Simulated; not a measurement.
**Molecular dynamics of CH₄BNSi (part 1 of 2)**

The run: molecular dynamics of CH₄BNSi, SMILES B[SiH2]C#N. Method and program: UKS revPBE-d4/def2-SVP.

The geometry comes from this level: PBE0-D4/def2-TZVP. Figures and captions count atoms from 1; the log counts them from 0 in places.

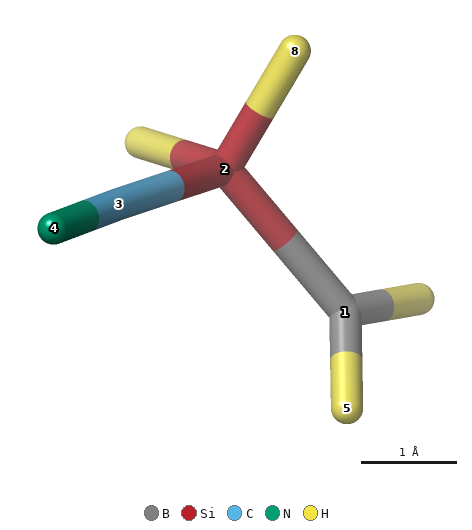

*The input geometry (stick view, seen at a tilt; atoms are numbered from 1 in the order of the input).*

Bond lengths as drawn: B–H 1.19 Å, B–Si 2.01 Å, C–N 1.15 Å, C–Si 1.85 Å and H–Si 1.49 Å.

### Input
```yaml
crystal:
  periodic: [false, false, false]
  atoms:
    - {symbol: B, position_ang: [-1.134396, 0.898897, -0.415849]}
    - {symbol: Si, position_ang: [0.277090, -0.110728, 0.594101]}
    - {symbol: C, position_ang: [1.283863, -1.212796, -0.502754]}
    - {symbol: N, position_ang: [1.893968, -1.889178, -1.208158]}
    - {symbol: H, position_ang: [-1.293158, 0.789908, -1.591985]}
    - {symbol: H, position_ang: [-1.843422, 1.640371, 0.196191]}
    - {symbol: H, position_ang: [-0.328588, -0.991151, 1.626647]}
    - {symbol: H, position_ang: [1.236843, 0.817677, 1.246107]}
basis:
  gaussian: {orbitals: def2-SVP}
magnetization: {spin_polarized: true, initial_magnetization: 0}
hamiltonian: {xc: {name: revPBE}, dispersion: d4}
md: {timestep: 2 fs, n_steps: 50, ensemble: nve, temperature: 300, initial_velocities: maxwell_boltzmann, seed: 161}
```

Run as:
```bash
dft run in.yaml --threads 2 --pin off --events-out ev --progress --plain --max-ram 4352MiB
```

### Output
```
Functional definition: revPBE
  name "revPBE"
  cite "Zhang & Yang, Phys. Rev. Lett. 80, 890 (1998) doi:10.1103/PhysRevLett.80.890"
  cite "Perdew, Burke & Ernzerhof, Phys. Rev. Lett. 77, 3865 (1996) doi:10.1103/PhysRevLett.77.3865"
  parameter kappa = 1.245
  parameter beta = 0.06672455060314922
  exchange = pbe_x(kappa = kappa, mu = beta*pi^2/3)
  correlation = pbe_c(beta = beta)
912 factors; their error is unknown
mean field evaluation 1: about -11132.4655 eV, gradient 2.8e1 eV
mean field evaluation 2: about -11055.3319 eV, gradient 8.9e1 eV
mean field evaluation 4: about -11135.9957 eV, gradient 1.1e1 eV
mean field evaluation 8: about -11136.8756 eV, gradient 1.7e-1 eV
mean field evaluation 16: about -11136.8191 eV, gradient 8.8e-5 eV
mean field -11136.81907790 eV, -409.2705523056 hartree, gradient 2.5e-5 eV, S^2 0.000000; 0 other end points of the search recorded, 0 dependent functions left out
the calculation of the forces begins
reference -11136.81911855 eV, -409.2705537994 hartree; 18, 18 occupied and 62, 62 virtual orbitals, 912 factors
md step     0: t =     0.00 fs  T =   300.0 K  F+E_penalty+E_count = -11137.23147626 eV  E_kin = 0.232668 eV  conserved = -11136.99880826 eV  (31 SCF iters)
these checks for a lower state are left out or cut short: starts, cluster_reference, orbital_swaps, neighbouring_geometries, increment
912 factors; their error is unknown
mean field -11136.85452751 eV, -409.2718550548 hartree, gradient 9.8e-6 eV, S^2 0.000000; 0 other end points of the search recorded, 0 dependent functions left out
the calculation of the forces begins
reference -11136.85456829 eV, -409.2718565534 hartree; 18, 18 occupied and 62, 62 virtual orbitals, 912 factors
md step     1: t =     2.00 fs  T =   336.2 K  F+E_penalty+E_count = -11137.26501877 eV  E_kin = 0.260730 eV  conserved = -11137.00428831 eV  (32 SCF iters, 7 dispersion substeps)
[... from here on the SCF iterations and repeated set-up lines of each step are left out, up to the last step ...]
md step     2: t =     4.00 fs  T =   244.0 K  F+E_penalty+E_count = -11137.18072625 eV  E_kin = 0.189247 eV  conserved = -11136.99147918 eV  (31 SCF iters, 7 dispersion substeps)
md step     3: t =     6.00 fs  T =   201.1 K  F+E_penalty+E_count = -11137.14626253 eV  E_kin = 0.155993 eV  conserved = -11136.99026952 eV  (33 SCF iters, 7 dispersion substeps)
md step     4: t =     8.00 fs  T =   231.0 K  F+E_penalty+E_count = -11137.18038305 eV  E_kin = 0.179172 eV  conserved = -11137.00121098 eV  (32 SCF iters, 7 dispersion substeps)
md step     5: t =    10.00 fs  T =   186.4 K  F+E_penalty+E_count = -11137.14238162 eV  E_kin = 0.144539 eV  conserved = -11136.99784270 eV  (31 SCF iters, 7 dispersion substeps)
md step     6: t =    12.00 fs  T =   113.1 K  F+E_penalty+E_count = -11137.07778947 eV  E_kin = 0.087681 eV  conserved = -11136.99010851 eV  (32 SCF iters, 7 dispersion substeps)
md step     7: t =    14.00 fs  T =   122.9 K  F+E_penalty+E_count = -11137.09078908 eV  E_kin = 0.095302 eV  conserved = -11136.99548662 eV  (31 SCF iters, 7 dispersion substeps)
md step     8: t =    16.00 fs  T =   147.7 K  F+E_penalty+E_count = -11137.11294431 eV  E_kin = 0.114578 eV  conserved = -11136.99836639 eV  (32 SCF iters, 7 dispersion substeps)
md step     9: t =    18.00 fs  T =   136.7 K  F+E_penalty+E_count = -11137.10024058 eV  E_kin = 0.106036 eV  conserved = -11136.99420449 eV  (32 SCF iters, 7 dispersion substeps)
md step    10: t =    20.00 fs  T =   139.0 K  F+E_penalty+E_count = -11137.10189854 eV  E_kin = 0.107817 eV  conserved = -11136.99408160 eV  (31 SCF iters, 7 dispersion substeps)
md step    11: t =    22.00 fs  T =   168.6 K  F+E_penalty+E_count = -11137.12505162 eV  E_kin = 0.130773 eV  conserved = -11136.99427857 eV  (31 SCF iters, 7 dispersion substeps)
md step    12: t =    24.00 fs  T =   217.4 K  F+E_penalty+E_count = -11137.16548373 eV  E_kin = 0.168639 eV  conserved = -11136.99684436 eV  (32 SCF iters, 7 dispersion substeps)
md step    13: t =    26.00 fs  T =   229.6 K  F+E_penalty+E_count = -11137.17889756 eV  E_kin = 0.178072 eV  conserved = -11137.00082511 eV  (31 SCF iters, 7 dispersion substeps)
md step    14: t =    28.00 fs  T =   181.6 K  F+E_penalty+E_count = -11137.13158353 eV  E_kin = 0.140858 eV  conserved = -11136.99072508 eV  (32 SCF iters, 7 dispersion substeps)
md step    15: t =    30.00 fs  T =   195.1 K  F+E_penalty+E_count = -11137.14556390 eV  E_kin = 0.151326 eV  conserved = -11136.99423836 eV  (32 SCF iters, 7 dispersion substeps)
md step    16: t =    32.00 fs  T =   232.0 K  F+E_penalty+E_count = -11137.18132725 eV  E_kin = 0.179904 eV  conserved = -11137.00142287 eV  (30 SCF iters, 7 dispersion substeps)
md step    17: t =    34.00 fs  T =   179.7 K  F+E_penalty+E_count = -11137.13620670 eV  E_kin = 0.139388 eV  conserved = -11136.99681883 eV  (31 SCF iters, 7 dispersion substeps)
md step    18: t =    36.00 fs  T =   123.1 K  F+E_penalty+E_count = -11137.08221032 eV  E_kin = 0.095495 eV  conserved = -11136.98671526 eV  (31 SCF iters, 7 dispersion substeps)
md step    19: t =    38.00 fs  T =   183.7 K  F+E_penalty+E_count = -11137.14185790 eV  E_kin = 0.142488 eV  conserved = -11136.99937031 eV  (31 SCF iters, 7 dispersion substeps)
md step    20: t =    40.00 fs  T =   196.9 K  F+E_penalty+E_count = -11137.15580835 eV  E_kin = 0.152690 eV  conserved = -11137.00311791 eV  (31 SCF iters, 7 dispersion substeps)
md step    21: t =    42.00 fs  T =   117.0 K  F+E_penalty+E_count = -11137.07795106 eV  E_kin = 0.090752 eV  conserved = -11136.98719861 eV  (32 SCF iters, 7 dispersion substeps)
md step    22: t =    44.00 fs  T =   153.3 K  F+E_penalty+E_count = -11137.11158961 eV  E_kin = 0.118910 eV  conserved = -11136.99267986 eV  (31 SCF iters, 7 dispersion substeps)
md step    23: t =    46.00 fs  T =   235.9 K  F+E_penalty+E_count = -11137.18809218 eV  E_kin = 0.182947 eV  conserved = -11137.00514487 eV  (32 SCF iters, 7 dispersion substeps)
md step    24: t =    48.00 fs  T =   194.8 K  F+E_penalty+E_count = -11137.14436800 eV  E_kin = 0.151099 eV  conserved = -11136.99326906 eV  (31 SCF iters, 7 dispersion substeps)
md step    25: t =    50.00 fs  T =   176.8 K  F+E_penalty+E_count = -11137.12630285 eV  E_kin = 0.137130 eV  conserved = -11136.98917311 eV  (31 SCF iters, 7 dispersion substeps)
md step    26: t =    52.00 fs  T =   246.8 K  F+E_penalty+E_count = -11137.19199070 eV  E_kin = 0.191428 eV  conserved = -11137.00056228 eV  (31 SCF iters, 7 dispersion substeps)
md step    27: t =    54.00 fs  T =   248.9 K  F+E_penalty+E_count = -11137.19315592 eV  E_kin = 0.193068 eV  conserved = -11137.00008833 eV  (31 SCF iters, 7 dispersion substeps)
md step    28: t =    56.00 fs  T =   188.1 K  F+E_penalty+E_count = -11137.13652577 eV  E_kin = 0.145863 eV  conserved = -11136.99066327 eV  (31 SCF iters, 7 dispersion substeps)
md step    29: t =    58.00 fs  T =   195.7 K  F+E_penalty+E_count = -11137.14686291 eV  E_kin = 0.151766 eV  conserved = -11136.99509667 eV  (31 SCF iters, 7 dispersion substeps)
md step    30: t =    60.00 fs  T =   210.0 K  F+E_penalty+E_count = -11137.16473308 eV  E_kin = 0.162839 eV  conserved = -11137.00189391 eV  (31 SCF iters, 7 dispersion substeps)
md step    31: t =    62.00 fs  T =   147.6 K  F+E_penalty+E_count = -11137.10735567 eV  E_kin = 0.114473 eV  conserved = -11136.99288300 eV  (32 SCF iters, 7 dispersion substeps)
md step    32: t =    64.00 fs  T =   105.6 K  F+E_penalty+E_count = -11137.07618769 eV  E_kin = 0.081924 eV  conserved = -11136.99426322 eV  (33 SCF iters, 7 dispersion substeps)
md step    33: t =    66.00 fs  T =    97.6 K  F+E_penalty+E_count = -11137.07008807 eV  E_kin = 0.075694 eV  conserved = -11136.99439396 eV  (32 SCF iters, 7 dispersion substeps)
md step    34: t =    68.00 fs  T =   105.2 K  F+E_penalty+E_count = -11137.07731634 eV  E_kin = 0.081555 eV  conserved = -11136.99576178 eV  (32 SCF iters, 7 dispersion substeps)
md step    35: t =    70.00 fs  T =   108.2 K  F+E_penalty+E_count = -11137.08049758 eV  E_kin = 0.083938 eV  conserved = -11136.99655978 eV  (32 SCF iters, 7 dispersion substeps)
md step    36: t =    72.00 fs  T =   104.6 K  F+E_penalty+E_count = -11137.07448449 eV  E_kin = 0.081089 eV  conserved = -11136.99339507 eV  (32 SCF iters, 7 dispersion substeps)
md step    37: t =    74.00 fs  T =   142.3 K  F+E_penalty+E_count = -11137.10371039 eV  E_kin = 0.110335 eV  conserved = -11136.99337566 eV  (32 SCF iters, 7 dispersion substeps)
md step    38: t =    76.00 fs  T =   207.0 K  F+E_penalty+E_count = -11137.16108266 eV  E_kin = 0.160532 eV  conserved = -11137.00055102 eV  (31 SCF iters, 7 dispersion substeps)
md step    39: t =    78.00 fs  T =   201.5 K  F+E_penalty+E_count = -11137.15356264 eV  E_kin = 0.156258 eV  conserved = -11136.99730488 eV  (32 SCF iters, 7 dispersion substeps)
md step    40: t =    80.00 fs  T =   172.4 K  F+E_penalty+E_count = -11137.12350242 eV  E_kin = 0.133713 eV  conserved = -11136.98978949 eV  (31 SCF iters, 7 dispersion substeps)
md step    41: t =    82.00 fs  T =   225.3 K  F+E_penalty+E_count = -11137.17091623 eV  E_kin = 0.174720 eV  conserved = -11136.99619623 eV  (31 SCF iters, 7 dispersion substeps)
md step    42: t =    84.00 fs  T =   261.7 K  F+E_penalty+E_count = -11137.20691594 eV  E_kin = 0.202936 eV  conserved = -11137.00397952 eV  (31 SCF iters, 7 dispersion substeps)
md step    43: t =    86.00 fs  T =   188.2 K  F+E_penalty+E_count = -11137.13747625 eV  E_kin = 0.145975 eV  conserved = -11136.99150139 eV  (30 SCF iters, 7 dispersion substeps)
md step    44: t =    88.00 fs  T =   171.5 K  F+E_penalty+E_count = -11137.12358939 eV  E_kin = 0.133036 eV  conserved = -11136.99055379 eV  (30 SCF iters, 7 dispersion substeps)
md step    45: t =    90.00 fs  T =   220.5 K  F+E_penalty+E_count = -11137.17490369 eV  E_kin = 0.171007 eV  conserved = -11137.00389664 eV  (30 SCF iters, 7 dispersion substeps)
md step    46: t =    92.00 fs  T =   166.8 K  F+E_penalty+E_count = -11137.12441086 eV  E_kin = 0.129337 eV  conserved = -11136.99507404 eV  (31 SCF iters, 7 dispersion substeps)
md step    47: t =    94.00 fs  T =   115.6 K  F+E_penalty+E_count = -11137.07772774 eV  E_kin = 0.089681 eV  conserved = -11136.98804696 eV  (32 SCF iters, 7 dispersion substeps)
md step    48: t =    96.00 fs  T =   172.6 K  F+E_penalty+E_count = -11137.13155460 eV  E_kin = 0.133897 eV  conserved = -11136.99765760 eV  (31 SCF iters, 7 dispersion substeps)
md step    49: t =    98.00 fs  T =   199.7 K  F+E_penalty+E_count = -11137.15677480 eV  E_kin = 0.154879 eV  conserved = -11137.00189617 eV  (31 SCF iters, 7 dispersion substeps)
these checks for a lower state are left out or cut short: starts, cluster_reference, orbital_swaps, neighbouring_geometries, increment
912 factors; their error is unknown
mean field -11136.69304536 eV, -409.2659206952 hartree, gradient 9.1e-6 eV, S^2 0.000000; 0 other end points of the search recorded, 0 dependent functions left out
the calculation of the forces begins
reference -11136.69308528 eV, -409.2659221622 hartree; 18, 18 occupied and 62, 62 virtual orbitals, 912 factors
912 factors; their error is unknown
mean field evaluation 416: about -11136.7504 eV, gradient 2.1e-1 eV
mean field -11136.69304536 eV, -409.2659206952 hartree, gradient 9.1e-6 eV, S^2 0.000000; 1 other end points of the search recorded, 0 dependent functions left out
the calculation of the forces begins
reference -11136.69308528 eV, -409.2659221622 hartree; 18, 18 occupied and 62, 62 virtual orbitals, 912 factors
md step    50: t =   100.00 fs  T =   152.6 K  F+E_penalty+E_count = -11137.10802334 eV  E_kin = 0.118340 eV  conserved = -11136.98968290 eV  (31 SCF iters, 7 dispersion substeps)
```

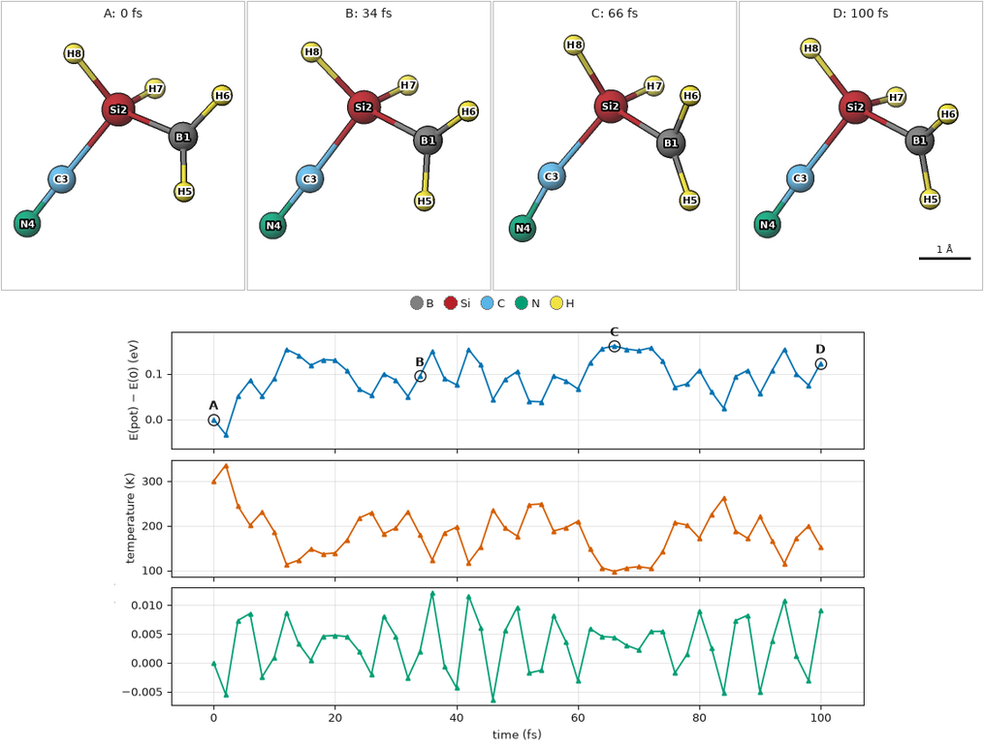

*Frames of the molecular dynamics (ball-and-stick, seen at a tilt) above the curves, on which the letters mark them.*

The trajectory kept here has 51 frames over 100 fs. The temperature starts at 300 K, ranges from 98 to 336 K and averages 174 K over the second half. The potential energy ends 0.123 eV above its first value. The conserved quantity stays within 0.018 eV. After an unweighted best fit of the last frame on the first, the root-mean-square displacement is 0.32 Å, and H5 has moved furthest (0.57 Å).

```
Total energy: -11137.10806326 eV, -409.2811723218 hartree
Atom 0 at    -1.102647     0.874004    -0.475490 Å, force     0.778184    -0.718559     0.296973 eV/Å
Atom 1 at     0.291453    -0.105718     0.641213 Å, force    -0.606437    -0.375130     0.298606 eV/Å
Atom 2 at     1.272903    -1.200982    -0.489052 Å, force    -1.444263     1.851516     1.787161 eV/Å
Atom 3 at     1.848842    -1.841327    -1.249559 Å, force     1.697152    -1.911824    -2.170624 eV/Å
Atom 4 at    -1.407157     0.225453    -1.415347 Å, force    -0.293967    -0.465508    -0.706023 eV/Å
Atom 5 at    -1.651274     1.902980    -0.352346 Å, force    -0.310654     0.931110     0.412246 eV/Å
Atom 6 at    -0.428832    -1.161675     1.495899 Å, force     0.039230     0.448239    -0.106822 eV/Å
Atom 7 at     1.275931     0.611703     1.487764 Å, force     0.140754     0.240157     0.188483 eV/Å
Dipole moment:    -0.442239     0.495718     0.348981 e Å
```

### Trajectory as extended XYZ (Å, eV, eV/Å), 25 of the 51 frames kept, from step=0 to step=50
```
8
Properties=species:S:1:pos:R:3:forces:R:3 step=0 time_fs=0.0 energy=-11137.23148 temperature=300.0
B    -1.1344    0.8989   -0.4158    0.2215  -0.1541   0.1842
Si    0.2771   -0.1107    0.5941   -0.1162   0.0648  -0.1707
C     1.2839   -1.2128   -0.5028   -1.3293   1.4803   1.5674
N     1.8940   -1.8892   -1.2082    1.5457  -1.7155  -1.7957
H    -1.2932    0.7899   -1.5920   -0.0627  -0.0540  -0.5184
H    -1.8434    1.6404    0.1962   -0.3130   0.3261   0.2624
H    -0.3286   -0.9912    1.6266   -0.1525  -0.1811   0.2790
H     1.2368    0.8177    1.2461    0.2066   0.2335   0.1918
8
Properties=species:S:1:pos:R:3:forces:R:3 step=2 time_fs=4.0 energy=-11137.18073 temperature=244.0
B    -1.1145    0.8761   -0.4345   -1.0210   0.8446  -0.1904
Si    0.2750   -0.0974    0.6112    0.5337   0.1410   0.4722
C     1.2486   -1.2146   -0.5083    1.6675  -1.3695  -1.3648
N     1.9152   -1.8987   -1.2307   -1.3143   1.2467   1.2988
H    -1.3415    0.7823   -1.6585    0.2319  -0.0216   0.7350
H    -1.8427    1.6580    0.2337    0.4373  -0.4878  -0.5018
H    -0.3323   -1.0113    1.6465   -0.0783   0.0877  -0.0054
H     1.2567    0.8534    1.3568   -0.4568  -0.4411  -0.4436
8
Properties=species:S:1:pos:R:3:forces:R:3 step=4 time_fs=8.0 energy=-11137.18038 temperature=231.0
B    -1.1073    0.8638   -0.4549   -0.3646   0.3853   0.2846
Si    0.2756   -0.0836    0.6305    0.2822  -0.7279  -0.0038
C     1.2318   -1.2307   -0.5281    1.5772  -0.9113  -0.8234
N     1.9243   -1.8969   -1.2415   -1.3653   1.1429   1.1934
H    -1.3584    0.7697   -1.6351    0.1545  -0.1375  -0.0418
H    -1.7895    1.6165    0.2076   -0.1726   0.1572  -0.0328
H    -0.3480   -1.0192    1.6664    0.0079   0.2704  -0.2446
H     1.2169    0.8312    1.4072   -0.1192  -0.1790  -0.3317
```

The run behind this (8 atoms in its input) needed 2.3 min of wall time on 2 threads of Arm Neoverse N1. The host was shared, so the time is rough. The program was a development build.
